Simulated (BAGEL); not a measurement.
**HF/cc-pVTZ (density fitting with tzvpp-jkfit) run of LiH (SMILES [LiH])**

Aim: a structure relaxation of LiH. 

The calculation is run with BAGEL 1.2.2.

8 further runs of the same task are left out: 5 that didn't finish, 3 set aside as unsound or not needed.

**Experimental background.**

From Huber and Herzberg, Constants of Diatomic Molecules, for the gas: bond length 1.5957 Å.

The results are compared with them further down.

### 1 The structure to begin with

The species is LiH (2 atoms), meant as a singlet with charge 0. As SMILES, `[LiH]`. The bond length is the measured one. The run starts from this shape.

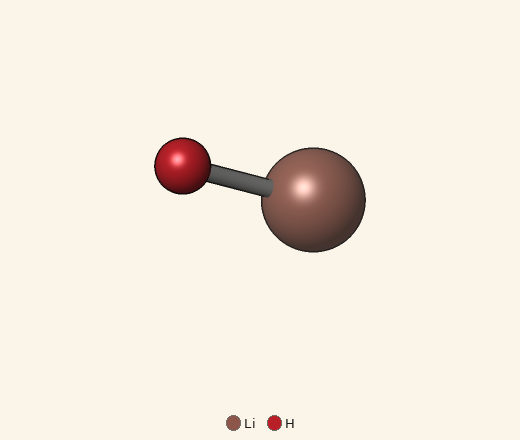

The structure, seen from a chosen angle (lithium brown, hydrogen red).

### 2 A geometry optimisation at HF/cc-pVTZ (density fitting with tzvpp-jkfit)

The input, job.json:

```json
{ "bagel": [

{
  "title": "molecule",
  "basis": "cc-pvtz.json",
  "df_basis": "tzvpp-jkfit",
  "angstrom": "false",
  "geometry": [
    { "atom": "Li", "xyz": [     0.00000000,     0.00000000,     0.00000000 ] },
    { "atom": "H", "xyz": [     0.00000000,     0.00000000,     3.01543598 ] }
  ]
},

{
  "title": "optimize",
  "internal": "false",
  "maxiter": 40,
  "method": [
    {
      "title": "hf"
    }
  ]
}

]}
```

The basis set cc-pVTZ is read from a file made from the Basis Set Exchange's data (not shown).

Started as:

```console
$ BAGEL_NUM_THREADS=1 BAGEL job.json > job.out
```

Standard output:

```text
* using 1 threads per process

  ===============================================================
  ===============================================================

  *** Geometry ***

  { "atom" : "Li", "xyz" : [      0.000000,      0.000000,      0.000000 ] },
  { "atom" : "H", "xyz" : [      0.000000,      0.000000,      3.015436 ] },

  Number of auxiliary basis functions:       69

  Since a DF basis is specified, we compute 2- and 3-index integrals:
    o Being stored without compression. Storage requirement is 0.001 GB

  Number of basis functions:       44
  Number of electrons      :        4

    * METHOD: MOLECULE                             0.02

    * Use approximate Hessian for optimization

  *** RHF ***

  === Nuclear Repulsion ===
     0.9948810122

      * DIIS with orbital gradients will be used.

  === RHF iteration (cc-pvtz.json) ===
      0         -7.97928447          0.00504530           0.00
      1         -7.98598615          0.00132543           0.00
      2         -7.98660456          0.00037665           0.00
      3         -7.98665660          0.00009215           0.00
      4         -7.98665869          0.00000870           0.00
      5         -7.98665873          0.00000080           0.00
      6         -7.98665873          0.00000009           0.00
      7         -7.98665873          0.00000001           0.00
      8         -7.98665873          0.00000000           0.00
    * SCF iteration converged.

    * Permanent dipole moment:
           (    0.000000,     0.000000,     2.355470) a.u.

  * Nuclear energy gradient

    o Atom   0
        x          0.0000000000
        y         -0.0000000000
        z          0.0015328139
    o Atom   1
        x         -0.0000000000
        y          0.0000000000
        z         -0.0015328139
  * Gradient computed with                              0.05

  === Convergence status ===

                         Maximum     Tolerance   Converged?
  * Gradient            0.001533      0.000010           No
  * Displacement        0.001533      0.000040           No
  * Energy change      -7.986659      0.000001           No

  *** Geometry optimization started ***
     iter         energy               grad rms       time

      1         -7.98665873          0.00088497        0.11
      2         -7.98666309          0.00076001        0.06
      3         -7.98667553          0.00001475        0.06
      4         -7.98667554          0.00000025        0.07

  *** Geometry ***

  { "atom" : "Li", "xyz" : [      0.000000,      0.000000,     -0.005519 ] },
  { "atom" : "H", "xyz" : [      0.000000,     -0.000000,      3.031993 ] },

    * METHOD: OPTIMIZE                             0.30

  ===============================================================
```

Run time: 0.61 s. Hardware: 1 thread of Intel Xeon Platinum 8488C (Sapphire Rapids), shared host.

Step by step:

```
step  energy from the first frame kept (eV)  largest force (eV/Å)
   0                                 0.0000                0.0788
   1                                -0.0001                0.0677
   2                                -0.0005                0.0013
   3                                -0.0005                0.0000
```

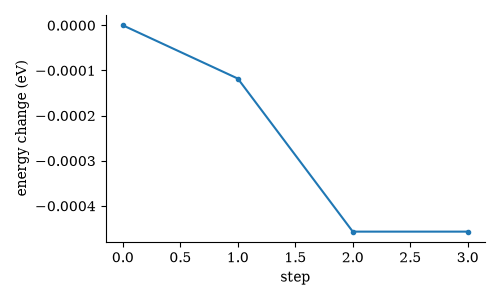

Energy along the run.

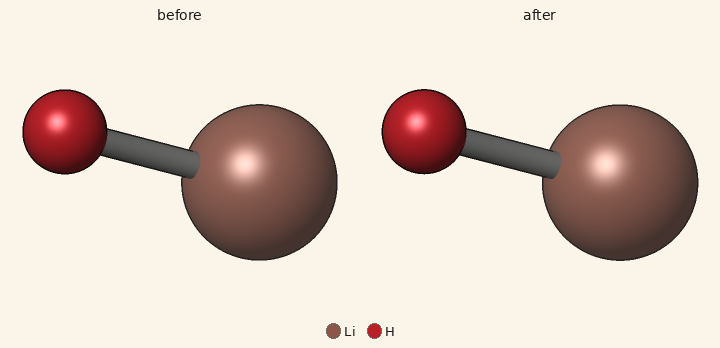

Before and after, at one scale.

After the run. Bond lengths: Li1–H2 1.607 Å.

### 3 Summary of results

At HF/cc-pVTZ (density fitting with tzvpp-jkfit):

```
               quantity        value
total energy at the end  -7.98668 Eh
            bond length      1.607 Å
```

At the final geometry: Bond lengths: Li1–H2 1.607 Å. The optimisation took 4 steps and changed the energy by -0.000 eV. Experiment gives 1.596 Å for the bond length (Huber and Herzberg, Constants of Diatomic Molecules), so the computed value is 0.012 Å (0.7 %) too high.
